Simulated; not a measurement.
## Run report: CHBOZn, geometry relaxation (part 1 of 2)

- system: CHBOZn, SMILES [B]1=C[O][Zn]1
- method: RKS PBE0-D4/def2-TZVP

Figures and captions count atoms from 1; the log counts them from 0 in places.

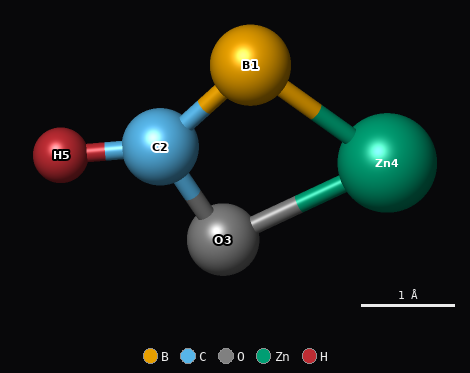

Fig. 1: The starting structure (ball-and-stick view, seen at a tilt; atoms are numbered from 1 in the order of the input). Sticks mark near contacts. Bond lengths as drawn: B–C 1.40 Å, B–Zn 1.93 Å, C–H 1.08 Å, C–O 1.36 Å and O–Zn 2.00 Å.

Results in brief

| quantity | value |
| --- | --- |
| outcome | converged |
| total energy | −52182.5260 eV |
| mean-field energy | −52182.4352 eV |
| dispersion energy | −0.0908 eV |
| SCF solution under orbital rotations | stable |
| largest force (length of the vector) at the end | 0.002 eV/Å |
| dipole moment | 2.05 D |
| hardware | 2 threads of Arm Neoverse V1, 95 GiB of memory available, shared host |
| wall time | 2.5 min (CPU time 4.9 min) |
| peak memory | 0.42 GiB |

Input
```yaml
crystal:
  periodic: [false, false, false]
  atoms:
    - {symbol: B, position_ang: [-0.298450, -0.789620, 0.806570]}
    - {symbol: C, position_ang: [0.394100, 0.334270, 0.332060]}
    - {symbol: O, position_ang: [0.006350, 0.493770, -0.957620]}
    - {symbol: Zn, position_ang: [-1.207300, -1.098280, -0.871380]}
    - {symbol: H, position_ang: [1.105310, 1.059860, 0.690360]}
basis:
  gaussian: {orbitals: def2-TZVP}
hamiltonian: {xc: pbe0, dispersion: d4}
relax: {f_tol: 0.005, max_steps: 200}
```

Launched with:
```bash
dft run in.yaml --threads 2 --pin off --events-out ev --progress --plain --max-ram 4352MiB
```

Log
```
Functional definition: PBE0
  name "PBE0"
  cite "Adamo & Barone, J. Chem. Phys. 110, 6158 (1999) doi:10.1063/1.478522"
  cite "Perdew, Burke & Ernzerhof, Phys. Rev. Lett. 77, 3865 (1996) doi:10.1103/PhysRevLett.77.3865"
  parent pbe
  parameter a = 0.25
  parameter kappa = 0.804
  parameter beta = 0.06672455060314922
  exchange = (1 - a)*pbe_x(kappa = kappa, mu = beta*pi^2/3) + a*exact_x
  correlation = pbe_c(beta = beta)
1085 factors; their error is unknown
mean field evaluation 1: about -52167.8958 eV, gradient 8.0e1 eV
mean field evaluation 2: about -52005.4562 eV, gradient 2.5e2 eV
mean field evaluation 4: about -52175.7234 eV, gradient 5.4e1 eV
mean field evaluation 8: about -52181.3710 eV, gradient 2.0e-1 eV
mean field evaluation 16: about -52181.4580 eV, gradient 3.2e-3 eV
mean field evaluation 32: about -52180.0031 eV, gradient 1.8e1 eV
mean field -52181.45800797 eV, -1917.6332119303 hartree, gradient 8.1e-6 eV, S^2 0.000000; 3 other end points of the search recorded, 0 dependent functions left out
the calculation of the forces begins
reference -52181.45803557 eV, -1917.6332129445 hartree; 25, 25 occupied and 122, 122 virtual orbitals, 1085 factors
relax step   1: F+E_penalty+E_count = -52181.54706080 eV  Δ(F+E_penalty+E_count) = +0.000e0 eV  max|allowed force component| = 1.206e0 eV/Å  Δτ_max = 0.0000 Å  (114 SCF iters, accepted)
these checks for a lower state are left out or cut short: starts, cluster_reference, orbital_swaps, neighbouring_geometries, increment
1085 factors; their error is unknown
mean field -52181.49652887 eV, -1917.6346275471 hartree, gradient 9.2e-6 eV, S^2 0.000000; 0 other end points of the search recorded, 0 dependent functions left out
[... from here on the field's lines of each further geometry are left out, up to the last ...]
relax step   2: F+E_penalty+E_count = -52181.58553787 eV  Δ(F+E_penalty+E_count) = -3.848e-2 eV  max|allowed force component| = 6.609e-1 eV/Å  Δτ_max = 0.0208 Å  (61 SCF iters, accepted)
relax step   3: F+E_penalty+E_count = -52181.60794956 eV  Δ(F+E_penalty+E_count) = -2.241e-2 eV  max|allowed force component| = 4.576e-1 eV/Å  Δτ_max = 0.0310 Å  (76 SCF iters, accepted)
relax step   4: F+E_penalty+E_count = -52181.48087266 eV  Δ(F+E_penalty+E_count) = +1.271e-1 eV  max|allowed force component| = 3.134e0 eV/Å  Δτ_max = 0.1951 Å  (51 SCF iters, rejected (line search))
relax step   5: F+E_penalty+E_count = -52181.67010817 eV  Δ(F+E_penalty+E_count) = -6.216e-2 eV  max|allowed force component| = 1.418e0 eV/Å  Δτ_max = 0.0688 Å  (57 SCF iters, accepted)
relax step   6: F+E_penalty+E_count = -52181.68117910 eV  Δ(F+E_penalty+E_count) = -1.107e-2 eV  max|allowed force component| = 2.229e0 eV/Å  Δτ_max = 0.0975 Å  (45 SCF iters, accepted)
relax step   7: F+E_penalty+E_count = -52181.74265524 eV  Δ(F+E_penalty+E_count) = -6.148e-2 eV  max|allowed force component| = 1.791e0 eV/Å  Δτ_max = 0.0520 Å  (43 SCF iters, accepted)
relax step   8: F+E_penalty+E_count = -52181.79011965 eV  Δ(F+E_penalty+E_count) = -4.746e-2 eV  max|allowed force component| = 1.538e0 eV/Å  Δτ_max = 0.0791 Å  (41 SCF iters, accepted)
relax step   9: F+E_penalty+E_count = -52181.87143987 eV  Δ(F+E_penalty+E_count) = -8.132e-2 eV  max|allowed force component| = 1.488e0 eV/Å  Δτ_max = 0.1649 Å  (45 SCF iters, accepted)
relax step  10: F+E_penalty+E_count = -52181.93635481 eV  Δ(F+E_penalty+E_count) = -6.491e-2 eV  max|allowed force component| = 9.858e-1 eV/Å  Δτ_max = 0.0427 Å  (40 SCF iters, accepted)
relax step  11: F+E_penalty+E_count = -52182.07691184 eV  Δ(F+E_penalty+E_count) = -1.406e-1 eV  max|allowed force component| = 1.947e0 eV/Å  Δτ_max = 0.1963 Å  (43 SCF iters, accepted)
relax step  12: F+E_penalty+E_count = -52182.18778929 eV  Δ(F+E_penalty+E_count) = -1.109e-1 eV  max|allowed force component| = 2.089e0 eV/Å  Δτ_max = 0.1713 Å  (42 SCF iters, accepted)
relax step  13: F+E_penalty+E_count = -52182.31467306 eV  Δ(F+E_penalty+E_count) = -1.269e-1 eV  max|allowed force component| = 1.483e0 eV/Å  Δτ_max = 0.1949 Å  (44 SCF iters, accepted)
relax step  14: F+E_penalty+E_count = -52182.34881085 eV  Δ(F+E_penalty+E_count) = -3.414e-2 eV  max|allowed force component| = 1.350e0 eV/Å  Δτ_max = 0.1778 Å  (43 SCF iters, accepted)
relax step  15: F+E_penalty+E_count = -52182.38784114 eV  Δ(F+E_penalty+E_count) = -3.903e-2 eV  max|allowed force component| = 8.946e-1 eV/Å  Δτ_max = 0.0497 Å  (38 SCF iters, accepted)
relax step  16: F+E_penalty+E_count = -52182.42211381 eV  Δ(F+E_penalty+E_count) = -3.427e-2 eV  max|allowed force component| = 3.747e-1 eV/Å  Δτ_max = 0.0894 Å  (40 SCF iters, accepted)
relax step  17: F+E_penalty+E_count = -52182.43234933 eV  Δ(F+E_penalty+E_count) = -1.024e-2 eV  max|allowed force component| = 2.130e-1 eV/Å  Δτ_max = 0.0264 Å  (39 SCF iters, accepted)
relax step  18: F+E_penalty+E_count = -52182.43295088 eV  Δ(F+E_penalty+E_count) = -6.016e-4 eV  max|allowed force component| = 4.032e-1 eV/Å  Δτ_max = 0.0423 Å  (35 SCF iters, accepted)
relax step  19: F+E_penalty+E_count = -52182.44334457 eV  Δ(F+E_penalty+E_count) = -1.039e-2 eV  max|allowed force component| = 2.760e-1 eV/Å  Δτ_max = 0.0661 Å  (37 SCF iters, accepted)
relax step  20: F+E_penalty+E_count = -52182.44624701 eV  Δ(F+E_penalty+E_count) = -2.902e-3 eV  max|allowed force component| = 1.099e-1 eV/Å  Δτ_max = 0.0128 Å  (38 SCF iters, accepted)
relax step  21: F+E_penalty+E_count = -52182.45255415 eV  Δ(F+E_penalty+E_count) = -6.307e-3 eV  max|allowed force component| = 1.869e-1 eV/Å  Δτ_max = 0.0315 Å  (36 SCF iters, accepted)
relax step  22: F+E_penalty+E_count = -52182.45931510 eV  Δ(F+E_penalty+E_count) = -6.761e-3 eV  max|allowed force component| = 4.079e-1 eV/Å  Δτ_max = 0.0606 Å  (35 SCF iters, accepted)
relax step  23: F+E_penalty+E_count = -52182.46646953 eV  Δ(F+E_penalty+E_count) = -7.154e-3 eV  max|allowed force component| = 3.961e-1 eV/Å  Δτ_max = 0.0704 Å  (36 SCF iters, accepted)
relax step  24: F+E_penalty+E_count = -52182.48667259 eV  Δ(F+E_penalty+E_count) = -2.020e-2 eV  max|allowed force component| = 3.326e-1 eV/Å  Δτ_max = 0.1322 Å  (43 SCF iters, accepted)
relax step  25: F+E_penalty+E_count = -52182.44841441 eV  Δ(F+E_penalty+E_count) = +3.826e-2 eV  max|allowed force component| = 1.094e0 eV/Å  Δτ_max = 0.1947 Å  (42 SCF iters, rejected (line search))
relax step  26: F+E_penalty+E_count = -52182.50509014 eV  Δ(F+E_penalty+E_count) = -1.842e-2 eV  max|allowed force component| = 3.332e-1 eV/Å  Δτ_max = 0.0948 Å  (43 SCF iters, accepted)
relax step  27: F+E_penalty+E_count = -52182.51676383 eV  Δ(F+E_penalty+E_count) = -1.167e-2 eV  max|allowed force component| = 2.351e-1 eV/Å  Δτ_max = 0.0976 Å  (44 SCF iters, accepted)
relax step  28: F+E_penalty+E_count = -52182.52352821 eV  Δ(F+E_penalty+E_count) = -6.764e-3 eV  max|allowed force component| = 1.002e-1 eV/Å  Δτ_max = 0.0406 Å  (38 SCF iters, accepted)
relax step  29: F+E_penalty+E_count = -52182.50654954 eV  Δ(F+E_penalty+E_count) = +1.698e-2 eV  max|allowed force component| = 8.736e-1 eV/Å  Δτ_max = 0.0235 Å  (38 SCF iters, rejected (line search))
relax step  30: F+E_penalty+E_count = -52182.52562906 eV  Δ(F+E_penalty+E_count) = -2.101e-3 eV  max|allowed force component| = 3.683e-2 eV/Å  Δτ_max = 0.0114 Å  (39 SCF iters, accepted)
relax step  31: F+E_penalty+E_count = -52182.52592488 eV  Δ(F+E_penalty+E_count) = -2.958e-4 eV  max|allowed force component| = 2.591e-2 eV/Å  Δτ_max = 0.0085 Å  (40 SCF iters, accepted)
relax step  32: F+E_penalty+E_count = -52182.52594974 eV  Δ(F+E_penalty+E_count) = -2.486e-5 eV  max|allowed force component| = 1.130e-2 eV/Å  Δτ_max = 0.0021 Å  (38 SCF iters, accepted)
relax step  33: F+E_penalty+E_count = -52182.52595691 eV  Δ(F+E_penalty+E_count) = -7.170e-6 eV  max|allowed force component| = 5.149e-3 eV/Å  Δτ_max = 0.0012 Å  (38 SCF iters, accepted)
the calculation of the forces begins
reference -52182.43521420 eV, -1917.6691235968 hartree; 25, 25 occupied and 122, 122 virtual orbitals, 1085 factors
relax step  34: F+E_penalty+E_count = -52182.52595791 eV  Δ(F+E_penalty+E_count) = -1.003e-6 eV  max|allowed force component| = 1.460e-3 eV/Å  Δτ_max = 0.0004 Å  (38 SCF iters, accepted)
1085 factors; their error is unknown
mean field evaluation 320: about -52182.3471 eV, gradient 1.4e0 eV
```

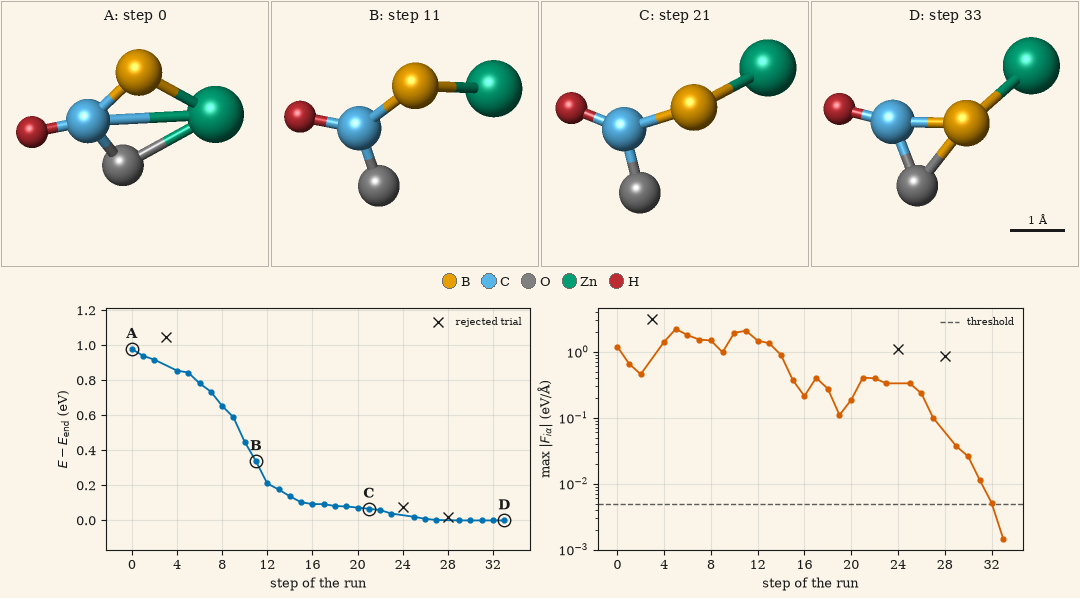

Fig. 2: Frames of the relaxation (ball-and-stick view, seen at a tilt) above the curves, on which the letters mark them (the first geometry is step 0 here and step 1 in the log).

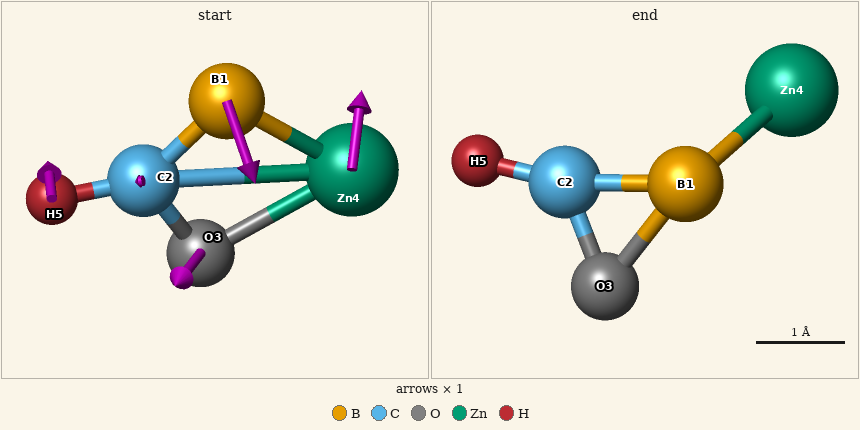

Fig. 3: Before (left) and after (right) the relaxation, at one scale (ball-and-stick view, seen at a tilt). The pink arrows give the displacements, at true length. Over 33 geometry steps the energy falls by 0.979 eV. Largest force component: 1.2 eV/Å at the start, 0.0015 eV/Å at the end. The line search rejected the trial steps at points 3, 24, 28 (counted from 0) and went back. The largest move after the best rigid fit is that of B1, 1.01 Å. Largest moves by element: B 1.01 Å, Zn 0.98 Å, O 0.96 Å, H 0.67 Å, C 0.11 Å. Among the contacts that change: O3–Zn4 2.004 → 3.233 Å, B1–O3 2.203 → 1.585 Å, C2–Zn4 2.463 → 2.938 Å, B1–Zn4 1.933 → 2.160 Å. New bonds form: B1–O3 (2.20 → 1.59 Å). Bonds break: O3–Zn4 (2.00 → 3.23 Å). Among the angles that change: B1–C2–O3 105.9° → 69.1°, B1–C2–H5 138.8° → 167.5°, C2–B1–Zn4 93.8° → 105.5°. (Atoms are counted from 1 in the order of the input.)

```
mean field -52182.43518727 eV, -1917.6691226071 hartree, gradient 6.9e-6 eV, S^2 0.000000; 1 other end points of the search recorded, 0 dependent functions left out
the calculation of the forces begins
reference -52182.43521420 eV, -1917.6691235968 hartree; 25, 25 occupied and 122, 122 virtual orbitals, 1085 factors
Total energy: -52182.52598484 eV, -1917.6724593565 hartree
Atom 0 at    -0.873132    -0.175530     0.399625 Å, force     0.000993     0.000826    -0.000344 eV/Å
Atom 1 at     0.503787     0.394612     0.285351 Å, force    -0.001096    -0.001460     0.000611 eV/Å
Atom 2 at    -0.356099     1.156587    -0.286541 Å, force    -0.001105     0.000162    -0.000361 eV/Å
Atom 3 at    -0.837758    -2.007011    -0.744969 Å, force     0.000197     0.000360     0.000116 eV/Å
Atom 4 at     1.563213     0.631342     0.346524 Å, force     0.001011     0.000111    -0.000022 eV/Å
Dipole moment:     0.391142    -0.147151    -0.087187 e Å
```

Trajectory as extended XYZ (Å, eV, eV/Å), 34 frames, from step=1 to step=34
```
5
Properties=species:S:1:pos:R:3:forces:R:3 step=1 energy=-52181.54706
B    -0.2984   -0.7896    0.8066   -0.2618  -0.9442   1.2058
C     0.3941    0.3343    0.3321    0.3799   0.7111  -0.4514
O     0.0063    0.4938   -0.9576   -0.0957   0.2141  -0.6611
Zn   -1.2073   -1.0983   -0.8714   -0.2218  -0.0679  -0.4249
H     1.1053    1.0599    0.6904    0.1993   0.0869   0.3316
5
Properties=species:S:1:pos:R:3:forces:R:3 step=2 energy=-52181.58554
B    -0.2989   -0.7992    0.8250    0.0127  -0.3061   0.6609
C     0.3942    0.3372    0.3250    0.0489   0.2411  -0.4046
O     0.0040    0.4983   -0.9720   -0.0116   0.0854  -0.1757
Zn   -1.2083   -1.0973   -0.8759   -0.0993   0.0011  -0.2615
H     1.1089    1.0610    0.6978    0.0493  -0.0214   0.1810
5
Properties=species:S:1:pos:R:3:forces:R:3 step=3 energy=-52181.60795
B    -0.2952   -0.8007    0.8557   -0.1113   0.1192   0.1491
C     0.4008    0.3293    0.3076    0.2393  -0.1362  -0.4576
O    -0.0018    0.5066   -0.9872   -0.0722   0.0467   0.3490
Zn   -1.2063   -1.0925   -0.8838    0.0417  -0.0455  -0.0937
H     1.1025    1.0572    0.7076   -0.0976   0.0159   0.0533
5
Properties=species:S:1:pos:R:3:forces:R:3 step=4 energy=-52181.48087 accepted=F
B    -0.3170   -0.7709    0.9998    0.0267   0.4636  -1.0336
C     0.5212    0.2233    0.1965   -1.0225   1.5474  -1.1860
O    -0.0634    0.5694   -1.0306    1.2542  -0.6965   3.1344
Zn   -1.1852   -1.0815   -0.9236   -0.0838  -0.4665   0.0345
H     1.0444    1.0597    0.7579   -0.1745  -0.8480  -0.9493
```
